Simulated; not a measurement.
# BH₂+ (singlet): inputs that go wrong at distance B1–H2 = 2.629 Å

3 inputs are run for BH₂+ (singlet) as typed; the log has to tell whether the result can be used and what must change.

Computed with an electronic-structure code, Gaussian basis. Level: the settings change from run to run.

18 further runs of the same task are left out: 11 that didn't finish, 7 set aside as unsound or not needed.

## Step 1: What is computed

The geometry derives from a PBE0/def2-TZVP stationary point (not a proven minimum). One bond is set to the value named and the two fragments are kept rigid.

3 atoms, charge 1, spin multiplicity 1.

Atoms are counted from 1 here; the program's logs count them from 0.

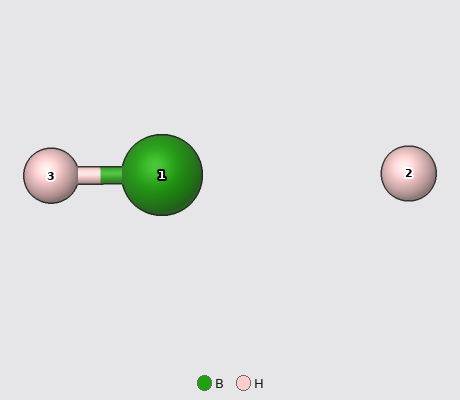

The geometry (boron green, hydrogen pink); atoms are numbered from 1 in the order of the file.

Coordinates:

```
B     0.0000    0.0000    0.4833
H     0.0000    0.0000   -2.1457
H     0.0000    0.0000    1.6625
```

## Step 2: Try 1

The input, in.yaml:

```yaml
crystal:
  periodic: [false, false, false]
  atoms:
    - {symbol: B, position_ang: [0.000000, 0.000000, 0.483273]}
    - {symbol: H, position_ang: [0.000000, 0.000000, -2.145727]}
    - {symbol: H, position_ang: [0.000000, 0.000000, 1.662454]}
basis:
  gaussian: {orbitals: cc-pVTZ}
total_charge: 1
correlation: {method: sc_nevpt2, electrons: outside_noble_gas, active_space: {window: {electrons: 2, orbitals: 2}}}
scf: {lower_state_search: full}
magnetization: {spin_polarized: true, initial_magnetization: 0}
```

Started as:

```sh
$ dft run in.yaml --threads 1 --pin off --events-out ev --progress --plain --max-ram 2393MiB
```

Log:

```text
Error: invalid value for `correlation.active_space`: it starts from restricted Hartree–Fock orbitals; set hamiltonian.xc: hf without magnetization.spin_polarized
```

Run time: 0.03 s. Hardware: 1 thread of Arm Neoverse V2, shared host.

What is wrong: The run was refused. An active space is asked on unrestricted orbitals. To mend it, drop spin_polarized: true.

## Step 3: Try 2

The input, in.yaml:

```yaml
crystal:
  periodic: [false, false, false]
  atoms:
    - {symbol: B, position_ang: [0.000000, 0.000000, 0.483273]}
    - {symbol: H, position_ang: [0.000000, 0.000000, -2.145727]}
    - {symbol: H, position_ang: [0.000000, 0.000000, 1.662454]}
basis:
  gaussian: {orbitals: 6-31G}
total_charge: 1
magnetization: {spin_polarized: true, initial_magnetization: 4}
correlation: {method: ccsdt, electrons: outside_noble_gas}
scf: {lower_state_search: light}
output: {forces: true}
```

Same command.

Log (excerpt; [...] marks lines left out):

```text
Functional definition: HF
  name "HF"
  cite "Fock, Z. Phys. 61, 126 (1930) doi:10.1007/BF01340294"
  parent pbe
[...]
280 factors; integrals over basis functions are off by at most 2.1e-7 eV
[...]
mean field -681.90658813 eV, -25.0596049009 hartree, gradient 1.8e-6 eV, S^2 6.000001; 3 other end points of the search recorded, 0 dependent functions left out
determinant -681.90658813 eV, -25.0596049009 hartree, with singles and doubles -682.00318321 eV, -25.0631547047 hartree
determinant -679.13487555 eV, -24.9577463422 hartree, with singles and doubles -679.42202880 eV, -24.9682990297 hartree
1 core orbitals not correlated: weight in the atoms' cores, before any rotation towards them, 1.000 or more for the frozen orbitals, at most 0.000 for the correlated occupied ones
reference -681.90658813 eV, -25.0596049009 hartree; 4, 0 occupied and 8, 12 virtual orbitals, 280 factors
second order -0.06605573 eV of doubles, -0.00000000 eV of singles
cycle   1  -0.08734071 eV  change   -2.1e-2 eV  update   1.1e-2
[...]
cycle   7  -0.09803781 eV  change    3.0e-7 eV  update   1.2e-7
[...]
Total energy: -682.00462594 eV, -25.0632077239 hartree
Atom 0 at     0.000000     0.000000     0.483273 Å, force     0.000000     0.000000    -6.088790 eV/Å
Atom 1 at     0.000000     0.000000    -2.145727 Å, force     0.000000    -0.000000    -0.457511 eV/Å
Atom 2 at     0.000000     0.000000     1.662454 Å, force     0.000000    -0.000000     6.546301 eV/Å
Dipole moment:    -0.000000    -0.000000     0.839433 e Å
```

Wall time 0.45 s (1 thread of Arm Neoverse V2, shared host).

Diagnosis: The run converged, which proves nothing about the input. Far too many unpaired electrons are asked for. Its energy belongs to the state of multiplicity 5, not to the singlet that was meant. To mend it, set initial_magnetization to that of the wanted state.

## Step 4: Try 3

The input, in.yaml:

```yaml
crystal:
  periodic: [false, false, false]
  atoms:
    - {symbol: B, position_ang: [0.000000, 0.000000, 0.483273]}
    - {symbol: H, position_ang: [0.000000, 0.000000, -2.145727]}
    - {symbol: H, position_ang: [0.000000, 0.000000, 1.662454]}
basis:
  gaussian: {orbitals: aug-cc-pVTZ}
total_charge: 1
magnetization: {spin_polarized: false}
correlation: {method: ccsdtq, electrons: all}
scf: {lower_state_search: off}
```

Launched as before.

Log:

```text
Functional definition: HF
  name "HF"
  cite "Fock, Z. Phys. 61, 126 (1930) doi:10.1007/BF01340294"
  parent pbe
  exchange = exact_x
  correlation = 0
these checks for a lower state are left out or cut short: stability, starts, cluster_reference, orbital_swaps, neighbouring_geometries, increment
1016 factors; integrals over basis functions are off by at most 2.2e-7 eV
mean field evaluation 1: about -686.6299 eV, gradient 1.1e1 eV
mean field evaluation 2: about -686.6296 eV, gradient 1.1e1 eV
mean field evaluation 4: about -687.5855 eV, gradient 1.2e0 eV
mean field evaluation 8: about -687.5988 eV, gradient 3.2e-4 eV
mean field -687.59878379 eV, -25.2687892329 hartree, gradient 9.2e-7 eV, S^2 0.000000; 0 other end points of the search recorded, 0 dependent functions left out
reference -687.59878379 eV, -25.2687892329 hartree; 3, 3 occupied and 89, 89 virtual orbitals, 1016 factors
Error: with its amplitudes the run needs 4.19 GiB of memory by its plan, which may be too low or too high, and 2.33 GiB are given
refused for memory
```

Run time: 0.66 s. Hardware: 1 thread of Arm Neoverse V2, shared host.

**Diagnosis.** The run was refused for memory. The method is too large for the memory allowed. Fix: freeze cores, shrink the basis or take a lower level.

## Step 5: How the runs ended

| try | level | ended | cause | time |
| --- | --- | --- | --- | --- |
| 1 | NEVPT2(2,2)/cc-pVTZ | refused | an active space is asked on unrestricted orbitals | 0.03 s |
| 2 | CCSDT on UHF/6-31G | converged | far too many unpaired electrons are asked for | 0.45 s |
| 3 | CCSDTQ on RHF/aug-cc-pVTZ | out of memory | the method is too large for the memory allowed | 0.66 s |

1 refused, 1 converged, 1 out of memory. The input that converges on a wrong geometry or spin is the dangerous one: no error points at it, so geometry and ⟨S²⟩ have to be checked.
